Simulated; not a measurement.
# NaBH2 (triplet): PBE, BLYP, r2SCAN, B97M-V, PBE0, B3LYP over vertical spin and charge gaps, def2-QZVPP

How well do these functionals follow the top wave-function level for NaBH2 (triplet) over vertical spin and charge gaps?

The runs use an electronic-structure code, Gaussian basis; def2-QZVPP, all electrons in the functionals.

To be run: PBE, BLYP, r2SCAN, B97M-V, PBE0, B3LYP, at charge 0, triplet; charge 0, singlet; charge 0, quintet; charge 1, doublet; charge 1, quartet.

2 further runs of the same task are left out: 2 set aside as unsound or not needed.

**1. The system**

The geometry is a PBE0/def2-TZVP stationary point (not a proven minimum).

4 atoms, charge 0, spin multiplicity 3.

Atoms are counted from 1 here; the program's logs count them from 0.

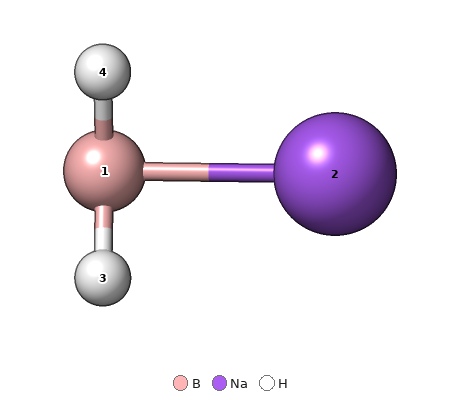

The structure; boron pink, sodium purple, hydrogen white; atoms are numbered from 1 in the order of the file.

No dispersion term is added; B97M-V holds VV10 nonlocal correlation. B3LYP takes the VWN-RPA correlation.

The geometry shown and the zero of energy belong to the point charge 0, triplet. The yardstick, UCCSD(T), and other wave-function levels (R restricted, U unrestricted, valence and pair active spaces) come from earlier runs.

**2. PBE, charge 0, triplet**

in.yaml

```yaml
crystal:
  periodic: [false, false, false]
  atoms:
    - {symbol: B, position_ang: [-0.121622, 0.000000, 1.577484]}
    - {symbol: Na, position_ang: [0.022796, 0.000000, -0.877130]}
    - {symbol: H, position_ang: [0.392274, -1.087525, 1.543168]}
    - {symbol: H, position_ang: [0.392275, 1.087524, 1.543168]}
basis:
  gaussian: {orbitals: "def2-QZVPP.json"}
magnetization: {spin_polarized: true, initial_magnetization: 2}
hamiltonian: {xc: {name: PBE}}
output: {orbitals: {seedname: orbitals}}
```

On the command line:

```console
> dft run in.yaml --threads 1 --pin off --events-out ev --progress --plain --max-ram 2393MiB
```

The log of the run, shortened:

```text
Functional definition: PBE
  name "PBE"
  cite "Perdew, Burke & Ernzerhof, Phys. Rev. Lett. 77, 3865 (1996) doi:10.1103/PhysRevLett.77.3865"
  parent pbe
[...]
668 factors; their error is unknown
[...]
mean field -5118.13200642 eV, -188.0878820414 hartree, gradient 2.1e-5 eV, S^2 2.003760; 0 other end points of the search recorded, 0 dependent functions left out
reference -5118.13207049 eV, -188.0878843959 hartree; 10, 8 occupied and 165, 167 virtual orbitals, 668 factors
Total energy: -5118.13207049 eV, -188.0878843959 hartree
```

Wall time 3.4 s (1 thread of Arm Neoverse V2, shared host).

From the report: ⟨S²⟩ of the determinant 2.004 (pure triplet: 2.00).

**3. PBE, charge 0, singlet**

in.yaml, as its differences from that of step 2:

```diff
@@ -9,3 +9,3 @@
   gaussian: {orbitals: "def2-QZVPP.json"}
-magnetization: {spin_polarized: true, initial_magnetization: 2}
+magnetization: {spin_polarized: true, initial_magnetization: 0}
 hamiltonian: {xc: {name: PBE}}
```

Same command.

The log of the run, shortened:

```text
Functional definition: PBE
  name "PBE"
  cite "Perdew, Burke & Ernzerhof, Phys. Rev. Lett. 77, 3865 (1996) doi:10.1103/PhysRevLett.77.3865"
  parent pbe
[...]
668 factors; their error is unknown
[...]
mean field -5117.88097284 eV, -188.0786567274 hartree, gradient 5.9e-6 eV, S^2 0.949107; 8 other end points of the search recorded, 0 dependent functions left out
reference -5117.88103181 eV, -188.0786588946 hartree; 9, 9 occupied and 166, 166 virtual orbitals, 668 factors
Total energy: -5117.88103181 eV, -188.0786588946 hartree
```

Wall time 25 s (1 thread of Arm Neoverse V2, shared host); peak memory 0.36 GiB.

From the report: ⟨S²⟩ of the determinant 0.949 (pure singlet: 0.00). The determinant is far from a pure spin state, so its energy mixes those of several spin states (harmless only where they are near-degenerate, as at dissociation).

From charge 0, triplet: +24.2 kJ/mol.

**4. PBE, charge 0, quintet**

in.yaml, as its differences from that of step 3:

```diff
@@ -9,3 +9,3 @@
   gaussian: {orbitals: "def2-QZVPP.json"}
-magnetization: {spin_polarized: true, initial_magnetization: 0}
+magnetization: {spin_polarized: true, initial_magnetization: 4}
 hamiltonian: {xc: {name: PBE}}
```

Launched as before.

The log of the run, shortened:

```text
Functional definition: PBE
  name "PBE"
  cite "Perdew, Burke & Ernzerhof, Phys. Rev. Lett. 77, 3865 (1996) doi:10.1103/PhysRevLett.77.3865"
  parent pbe
[...]
668 factors; their error is unknown
[...]
mean field -5111.79300692 eV, -187.8549281065 hartree, gradient 3.4e-5 eV, S^2 6.001140; 0 other end points of the search recorded, 0 dependent functions left out
reference -5111.79306493 eV, -187.8549302382 hartree; 11, 7 occupied and 164, 168 virtual orbitals, 668 factors
Total energy: -5111.79306493 eV, -187.8549302382 hartree
```

Wall time 3.3 s (1 thread of Arm Neoverse V2, shared host).

From the report: ⟨S²⟩ of the determinant 6.001 (pure quintet: 6.00).

From charge 0, triplet: +611.6 kJ/mol.

**5. PBE, charge 1, doublet**

in.yaml, as its differences from that of step 4:

```diff
@@ -9,3 +9,4 @@
   gaussian: {orbitals: "def2-QZVPP.json"}
-magnetization: {spin_polarized: true, initial_magnetization: 4}
+total_charge: 1
+magnetization: {spin_polarized: true, initial_magnetization: 1}
 hamiltonian: {xc: {name: PBE}}
```

Same command.

The log of the run, shortened:

```text
Functional definition: PBE
  name "PBE"
  cite "Perdew, Burke & Ernzerhof, Phys. Rev. Lett. 77, 3865 (1996) doi:10.1103/PhysRevLett.77.3865"
  parent pbe
[...]
668 factors; their error is unknown
[...]
mean field -5111.79931177 eV, -187.8551598056 hartree, gradient 2.2e-5 eV, S^2 0.752114; 3 other end points of the search recorded, 0 dependent functions left out
reference -5111.79936002 eV, -187.8551615787 hartree; 9, 8 occupied and 166, 167 virtual orbitals, 668 factors
Total energy: -5111.79936002 eV, -187.8551615787 hartree
```

It took 7 s on 1 thread of Arm Neoverse V2, shared host; peak memory 0.25 GiB.

From the report: ⟨S²⟩ of the determinant 0.752 (pure doublet: 0.75).

From charge 0, triplet: +611.0 kJ/mol.

**6. PBE, charge 1, quartet**

in.yaml, as its differences from that of step 5:

```diff
@@ -10,3 +10,3 @@
 total_charge: 1
-magnetization: {spin_polarized: true, initial_magnetization: 1}
+magnetization: {spin_polarized: true, initial_magnetization: 3}
 hamiltonian: {xc: {name: PBE}}
```

Same command.

The log of the run, shortened:

```text
Functional definition: PBE
  name "PBE"
  cite "Perdew, Burke & Ernzerhof, Phys. Rev. Lett. 77, 3865 (1996) doi:10.1103/PhysRevLett.77.3865"
  parent pbe
[...]
668 factors; their error is unknown
[...]
mean field -5107.30516955 eV, -187.6900031253 hartree, gradient 1.3e-5 eV, S^2 3.751166; 0 other end points of the search recorded, 0 dependent functions left out
reference -5107.30522441 eV, -187.6900051412 hartree; 10, 7 occupied and 165, 168 virtual orbitals, 668 factors
Total energy: -5107.30522441 eV, -187.6900051412 hartree
```

Run time: 3.6 s. Hardware: 1 thread of Arm Neoverse V2, shared host.

From the report: ⟨S²⟩ of the determinant 3.751 (pure quartet: 3.75).

From charge 0, triplet: +1044.6 kJ/mol.

**7. BLYP, charge 0, triplet**

in.yaml, as its differences from that of step 6:

```diff
@@ -9,5 +9,3 @@
   gaussian: {orbitals: "def2-QZVPP.json"}
-total_charge: 1
-magnetization: {spin_polarized: true, initial_magnetization: 3}
-hamiltonian: {xc: {name: PBE}}
-output: {orbitals: {seedname: orbitals}}
+magnetization: {spin_polarized: true, initial_magnetization: 2}
+hamiltonian: {xc: {name: BLYP}}
```

Same command.

The log of the run, shortened:

```text
Functional definition: BLYP
  name "BLYP"
  cite "Becke, Phys. Rev. A 38, 3098 (1988) doi:10.1103/PhysRevA.38.3098"
  cite "Lee, Yang & Parr, Phys. Rev. B 37, 785 (1988) doi:10.1103/PhysRevB.37.785"
[...]
668 factors; their error is unknown
[...]
mean field -5122.15264493 eV, -188.2356377815 hartree, gradient 5.0e-5 eV, S^2 2.002545; 0 other end points of the search recorded, 0 dependent functions left out
reference -5122.15296009 eV, -188.2356493634 hartree; 10, 8 occupied and 165, 167 virtual orbitals, 668 factors
Total energy: -5122.15296009 eV, -188.2356493634 hartree
```

Run time: 3.9 s. Hardware: 1 thread of Arm Neoverse V2, shared host.

From the report: ⟨S²⟩ of the determinant 2.003 (pure triplet: 2.00).

**8. BLYP, charge 0, singlet**

in.yaml, as its differences from that of step 7:

```diff
@@ -9,3 +9,3 @@
   gaussian: {orbitals: "def2-QZVPP.json"}
-magnetization: {spin_polarized: true, initial_magnetization: 2}
+magnetization: {spin_polarized: true, initial_magnetization: 0}
 hamiltonian: {xc: {name: BLYP}}
```

The command is unchanged.

The log of the run, shortened:

```text
Functional definition: BLYP
  name "BLYP"
  cite "Becke, Phys. Rev. A 38, 3098 (1988) doi:10.1103/PhysRevA.38.3098"
  cite "Lee, Yang & Parr, Phys. Rev. B 37, 785 (1988) doi:10.1103/PhysRevB.37.785"
[...]
668 factors; their error is unknown
[...]
mean field -5121.99922148 eV, -188.2299995736 hartree, gradient 7.4e-6 eV, S^2 0.934855; 8 other end points of the search recorded, 0 dependent functions left out
reference -5121.99953354 eV, -188.2300110415 hartree; 9, 9 occupied and 166, 166 virtual orbitals, 668 factors
Total energy: -5121.99953354 eV, -188.2300110415 hartree
```

It took 25 s on 1 thread of Arm Neoverse V2, shared host; peak memory 0.34 GiB.

From the report: ⟨S²⟩ of the determinant 0.935 (pure singlet: 0.00). The determinant is far from a pure spin state, so its energy mixes those of several spin states (harmless only where they are near-degenerate, as at dissociation).

From charge 0, triplet: +14.8 kJ/mol.

**9. BLYP, charge 0, quintet**

in.yaml, as its differences from that of step 8:

```diff
@@ -9,3 +9,3 @@
   gaussian: {orbitals: "def2-QZVPP.json"}
-magnetization: {spin_polarized: true, initial_magnetization: 0}
+magnetization: {spin_polarized: true, initial_magnetization: 4}
 hamiltonian: {xc: {name: BLYP}}
```

Same command.

The log of the run, shortened:

```text
Functional definition: BLYP
  name "BLYP"
  cite "Becke, Phys. Rev. A 38, 3098 (1988) doi:10.1103/PhysRevA.38.3098"
  cite "Lee, Yang & Parr, Phys. Rev. B 37, 785 (1988) doi:10.1103/PhysRevB.37.785"
[...]
668 factors; their error is unknown
[...]
mean field -5115.65265608 eV, -187.9967675970 hartree, gradient 2.1e-5 eV, S^2 6.001712; 0 other end points of the search recorded, 0 dependent functions left out
reference -5115.65294706 eV, -187.9967782904 hartree; 11, 7 occupied and 164, 168 virtual orbitals, 668 factors
Total energy: -5115.65294706 eV, -187.9967782904 hartree
```

It took 3.7 s on 1 thread of Arm Neoverse V2, shared host.

From the report: ⟨S²⟩ of the determinant 6.002 (pure quintet: 6.00).

From charge 0, triplet: +627.2 kJ/mol.

**10. BLYP, charge 1, doublet**

in.yaml, as its differences from that of step 9:

```diff
@@ -9,3 +9,4 @@
   gaussian: {orbitals: "def2-QZVPP.json"}
-magnetization: {spin_polarized: true, initial_magnetization: 4}
+total_charge: 1
+magnetization: {spin_polarized: true, initial_magnetization: 1}
 hamiltonian: {xc: {name: BLYP}}
```

Launched as before.

The log of the run, shortened:

```text
Functional definition: BLYP
  name "BLYP"
  cite "Becke, Phys. Rev. A 38, 3098 (1988) doi:10.1103/PhysRevA.38.3098"
  cite "Lee, Yang & Parr, Phys. Rev. B 37, 785 (1988) doi:10.1103/PhysRevB.37.785"
[...]
668 factors; their error is unknown
[...]
mean field -5116.00062051 eV, -188.0095550541 hartree, gradient 2.3e-5 eV, S^2 0.751648; 3 other end points of the search recorded, 0 dependent functions left out
reference -5116.00092414 eV, -188.0095662123 hartree; 9, 8 occupied and 166, 167 virtual orbitals, 668 factors
Total energy: -5116.00092414 eV, -188.0095662123 hartree
```

It took 7.5 s on 1 thread of Arm Neoverse V2, shared host; peak memory 0.25 GiB.

From the report: ⟨S²⟩ of the determinant 0.752 (pure doublet: 0.75).

From charge 0, triplet: +593.6 kJ/mol.

**11. BLYP, charge 1, quartet**

in.yaml, as its differences from that of step 10:

```diff
@@ -10,3 +10,3 @@
 total_charge: 1
-magnetization: {spin_polarized: true, initial_magnetization: 1}
+magnetization: {spin_polarized: true, initial_magnetization: 3}
 hamiltonian: {xc: {name: BLYP}}
```

Launched as before.

The log of the run, shortened:

```text
Functional definition: BLYP
  name "BLYP"
  cite "Becke, Phys. Rev. A 38, 3098 (1988) doi:10.1103/PhysRevA.38.3098"
  cite "Lee, Yang & Parr, Phys. Rev. B 37, 785 (1988) doi:10.1103/PhysRevB.37.785"
[...]
668 factors; their error is unknown
[...]
mean field -5111.25461752 eV, -187.8351426612 hartree, gradient 1.7e-5 eV, S^2 3.751772; 0 other end points of the search recorded, 0 dependent functions left out
reference -5111.25493776 eV, -187.8351544296 hartree; 10, 7 occupied and 165, 168 virtual orbitals, 668 factors
Total energy: -5111.25493776 eV, -187.8351544296 hartree
```

Wall time 3.4 s (1 thread of Arm Neoverse V2, shared host).

From the report: ⟨S²⟩ of the determinant 3.752 (pure quartet: 3.75).

From charge 0, triplet: +1051.5 kJ/mol.

**12. r2SCAN, charge 0, triplet**

in.yaml, as its differences from that of step 11:

```diff
@@ -9,4 +9,3 @@
   gaussian: {orbitals: "def2-QZVPP.json"}
-total_charge: 1
-magnetization: {spin_polarized: true, initial_magnetization: 3}
-hamiltonian: {xc: {name: BLYP}}
+magnetization: {spin_polarized: true, initial_magnetization: 2}
+hamiltonian: {xc: {name: r2SCAN}}
```

Launched as before.

The log of the run, shortened:

```text
Functional definition: r2SCAN
  name "r2SCAN"
  cite "Furness, Kaplan, Ning, Perdew & Sun, J. Phys. Chem. Lett. 11, 8208 (2020) doi:10.1021/acs.jpclett.0c02405"
  cite "Furness, Kaplan, Ning, Perdew & Sun, J. Phys. Chem. Lett. 11, 9248 (2020) doi:10.1021/acs.jpclett.0c03077"
  parent r2scan
[...]
668 factors; their error is unknown
[...]
mean field -5121.33473395 eV, -188.2055801071 hartree, gradient 3.8e-5 eV, S^2 2.007578; 0 other end points of the search recorded, 0 dependent functions left out
reference -5121.33476543 eV, -188.2055812643 hartree; 10, 8 occupied and 165, 167 virtual orbitals, 668 factors
Total energy: -5121.33476543 eV, -188.2055812643 hartree
```

Run time: 6 s. Hardware: 1 thread of Arm Neoverse V2, shared host.

From the report: ⟨S²⟩ of the determinant 2.008 (pure triplet: 2.00).

**13. r2SCAN, charge 0, singlet**

in.yaml, as its differences from that of step 12:

```diff
@@ -9,3 +9,3 @@
   gaussian: {orbitals: "def2-QZVPP.json"}
-magnetization: {spin_polarized: true, initial_magnetization: 2}
+magnetization: {spin_polarized: true, initial_magnetization: 0}
 hamiltonian: {xc: {name: r2SCAN}}
```

Launched as before.

The log of the run, shortened:

```text
Functional definition: r2SCAN
  name "r2SCAN"
  cite "Furness, Kaplan, Ning, Perdew & Sun, J. Phys. Chem. Lett. 11, 8208 (2020) doi:10.1021/acs.jpclett.0c02405"
  cite "Furness, Kaplan, Ning, Perdew & Sun, J. Phys. Chem. Lett. 11, 9248 (2020) doi:10.1021/acs.jpclett.0c03077"
  parent r2scan
[...]
668 factors; their error is unknown
[...]
mean field -5121.08775866 eV, -188.1965039328 hartree, gradient 4.5e-6 eV, S^2 0.973976; 5 other end points of the search recorded, 0 dependent functions left out
reference -5121.08779449 eV, -188.1965052495 hartree; 9, 9 occupied and 166, 166 virtual orbitals, 668 factors
Total energy: -5121.08779449 eV, -188.1965052495 hartree
```

Wall time 30 s (1 thread of Arm Neoverse V2, shared host); peak memory 0.39 GiB.

From the report: ⟨S²⟩ of the determinant 0.974 (pure singlet: 0.00). The determinant is far from a pure spin state, so its energy mixes those of several spin states (harmless only where they are near-degenerate, as at dissociation).

From charge 0, triplet: +23.8 kJ/mol.

**14. r2SCAN, charge 0, quintet**

in.yaml, as its differences from that of step 13:

```diff
@@ -9,3 +9,3 @@
   gaussian: {orbitals: "def2-QZVPP.json"}
-magnetization: {spin_polarized: true, initial_magnetization: 0}
+magnetization: {spin_polarized: true, initial_magnetization: 4}
 hamiltonian: {xc: {name: r2SCAN}}
```

Launched as before.

The log of the run, shortened:

```text
Functional definition: r2SCAN
  name "r2SCAN"
  cite "Furness, Kaplan, Ning, Perdew & Sun, J. Phys. Chem. Lett. 11, 8208 (2020) doi:10.1021/acs.jpclett.0c02405"
  cite "Furness, Kaplan, Ning, Perdew & Sun, J. Phys. Chem. Lett. 11, 9248 (2020) doi:10.1021/acs.jpclett.0c03077"
  parent r2scan
[...]
668 factors; their error is unknown
[...]
mean field -5114.99073763 eV, -187.9724425428 hartree, gradient 2.1e-5 eV, S^2 6.002725; 0 other end points of the search recorded, 0 dependent functions left out
reference -5114.99078192 eV, -187.9724441705 hartree; 11, 7 occupied and 164, 168 virtual orbitals, 668 factors
Total energy: -5114.99078192 eV, -187.9724441705 hartree
```

It took 6.5 s on 1 thread of Arm Neoverse V2, shared host; peak memory 0.27 GiB.

From the report: ⟨S²⟩ of the determinant 6.003 (pure quintet: 6.00).

From charge 0, triplet: +612.1 kJ/mol.

**15. r2SCAN, charge 1, doublet**

in.yaml, as its differences from that of step 14:

```diff
@@ -9,3 +9,4 @@
   gaussian: {orbitals: "def2-QZVPP.json"}
-magnetization: {spin_polarized: true, initial_magnetization: 4}
+total_charge: 1
+magnetization: {spin_polarized: true, initial_magnetization: 1}
 hamiltonian: {xc: {name: r2SCAN}}
```

Same command.

The log of the run, shortened:

```text
Functional definition: r2SCAN
  name "r2SCAN"
  cite "Furness, Kaplan, Ning, Perdew & Sun, J. Phys. Chem. Lett. 11, 8208 (2020) doi:10.1021/acs.jpclett.0c02405"
  cite "Furness, Kaplan, Ning, Perdew & Sun, J. Phys. Chem. Lett. 11, 9248 (2020) doi:10.1021/acs.jpclett.0c03077"
  parent r2scan
[...]
668 factors; their error is unknown
[...]
mean field -5115.15070985 eV, -187.9783214132 hartree, gradient 2.6e-5 eV, S^2 0.753934; 3 other end points of the search recorded, 0 dependent functions left out
reference -5115.15072670 eV, -187.9783220325 hartree; 9, 8 occupied and 166, 167 virtual orbitals, 668 factors
Total energy: -5115.15072670 eV, -187.9783220325 hartree
```

Run time: 14 s. Hardware: 1 thread of Arm Neoverse V2, shared host; peak memory 0.3 GiB.

From the report: ⟨S²⟩ of the determinant 0.754 (pure doublet: 0.75).

From charge 0, triplet: +596.7 kJ/mol.

**16. r2SCAN, charge 1, quartet**

in.yaml, as its differences from that of step 15:

```diff
@@ -10,3 +10,3 @@
 total_charge: 1
-magnetization: {spin_polarized: true, initial_magnetization: 1}
+magnetization: {spin_polarized: true, initial_magnetization: 3}
 hamiltonian: {xc: {name: r2SCAN}}
```

The command is unchanged.

The log of the run, shortened:

```text
Functional definition: r2SCAN
  name "r2SCAN"
  cite "Furness, Kaplan, Ning, Perdew & Sun, J. Phys. Chem. Lett. 11, 8208 (2020) doi:10.1021/acs.jpclett.0c02405"
  cite "Furness, Kaplan, Ning, Perdew & Sun, J. Phys. Chem. Lett. 11, 9248 (2020) doi:10.1021/acs.jpclett.0c03077"
  parent r2scan
[...]
668 factors; their error is unknown
[...]
mean field -5110.62543381 eV, -187.8120205861 hartree, gradient 2.8e-5 eV, S^2 3.752520; 0 other end points of the search recorded, 0 dependent functions left out
reference -5110.62545331 eV, -187.8120213028 hartree; 10, 7 occupied and 165, 168 virtual orbitals, 668 factors
Total energy: -5110.62545331 eV, -187.8120213028 hartree
```

Run time: 5.5 s. Hardware: 1 thread of Arm Neoverse V2, shared host.

From the report: ⟨S²⟩ of the determinant 3.753 (pure quartet: 3.75).

From charge 0, triplet: +1033.3 kJ/mol.

**17. B97M-V, charge 0, triplet**

in.yaml, as its differences from that of step 16:

```diff
@@ -9,4 +9,3 @@
   gaussian: {orbitals: "def2-QZVPP.json"}
-total_charge: 1
-magnetization: {spin_polarized: true, initial_magnetization: 3}
-hamiltonian: {xc: {name: r2SCAN}}
+magnetization: {spin_polarized: true, initial_magnetization: 2}
+hamiltonian: {xc: {name: B97M-V}}
```

Same command.

The log of the run, shortened:

```text
Functional definition: B97M-V
  name "B97M-V"
  cite "Mardirossian & Head-Gordon, J. Chem. Phys. 142, 074111 (2015) doi:10.1063/1.4907719"
  cite "Becke, J. Chem. Phys. 107, 8554 (1997) doi:10.1063/1.475007"
  cite "Vydrov & Van Voorhis, J. Chem. Phys. 133, 244103 (2010) doi:10.1063/1.3521275"
  # Of w^i u^j: cxij and so on, Table III.
[...]
  gx(w, u) = cx00 + cx01*u + cx02*u^2 + (cx10 + cx11*u)*w
[...]
  gos(w, u) = cos00 + cos01*u + cos03*u^3 + cos10*w + cos32*w^3*u^2
[...]
      + integral(e_c_pw_mod_opposite_spin*gos(b97_w_opposite, b97_u_opposite)) + vv10(b, c)
668 factors; their error is unknown
[...]
mean field -5121.80738318 eV, -188.2229496462 hartree, gradient 5.7e-5 eV, S^2 2.006198; 1 other end points of the search recorded, 0 dependent functions left out
reference -5121.80747566 eV, -188.2229530447 hartree; 10, 8 occupied and 165, 167 virtual orbitals, 668 factors
Total energy: -5121.80747566 eV, -188.2229530447 hartree
```

Run time: 17 s. Hardware: 1 thread of Arm Neoverse V2, shared host; peak memory 0.33 GiB.

From the report: ⟨S²⟩ of the determinant 2.006 (pure triplet: 2.00).

**18. B97M-V, charge 0, singlet**

in.yaml, as its differences from that of step 17:

```diff
@@ -9,3 +9,3 @@
   gaussian: {orbitals: "def2-QZVPP.json"}
-magnetization: {spin_polarized: true, initial_magnetization: 2}
+magnetization: {spin_polarized: true, initial_magnetization: 0}
 hamiltonian: {xc: {name: B97M-V}}
```

Same command.

The log of the run, shortened:

```text
Functional definition: B97M-V
  name "B97M-V"
  cite "Mardirossian & Head-Gordon, J. Chem. Phys. 142, 074111 (2015) doi:10.1063/1.4907719"
  cite "Becke, J. Chem. Phys. 107, 8554 (1997) doi:10.1063/1.475007"
  cite "Vydrov & Van Voorhis, J. Chem. Phys. 133, 244103 (2010) doi:10.1063/1.3521275"
  # Of w^i u^j: cxij and so on, Table III.
[...]
  gx(w, u) = cx00 + cx01*u + cx02*u^2 + (cx10 + cx11*u)*w
[...]
  gos(w, u) = cos00 + cos01*u + cos03*u^3 + cos10*w + cos32*w^3*u^2
[...]
      + integral(e_c_pw_mod_opposite_spin*gos(b97_w_opposite, b97_u_opposite)) + vv10(b, c)
668 factors; their error is unknown
[...]
mean field -5121.51678244 eV, -188.2122702659 hartree, gradient 1.4e-5 eV, S^2 0.915620; 8 other end points of the search recorded, 0 dependent functions left out
reference -5121.51686996 eV, -188.2122734824 hartree; 9, 9 occupied and 166, 166 virtual orbitals, 668 factors
Total energy: -5121.51686996 eV, -188.2122734824 hartree
```

Wall time 82 s (1 thread of Arm Neoverse V2, shared host); peak memory 0.5 GiB.

From the report: ⟨S²⟩ of the determinant 0.916 (pure singlet: 0.00). The determinant is far from a pure spin state, so its energy mixes those of several spin states (harmless only where they are near-degenerate, as at dissociation).

From charge 0, triplet: +28.0 kJ/mol.

(Part 1 of 2 ends here.)
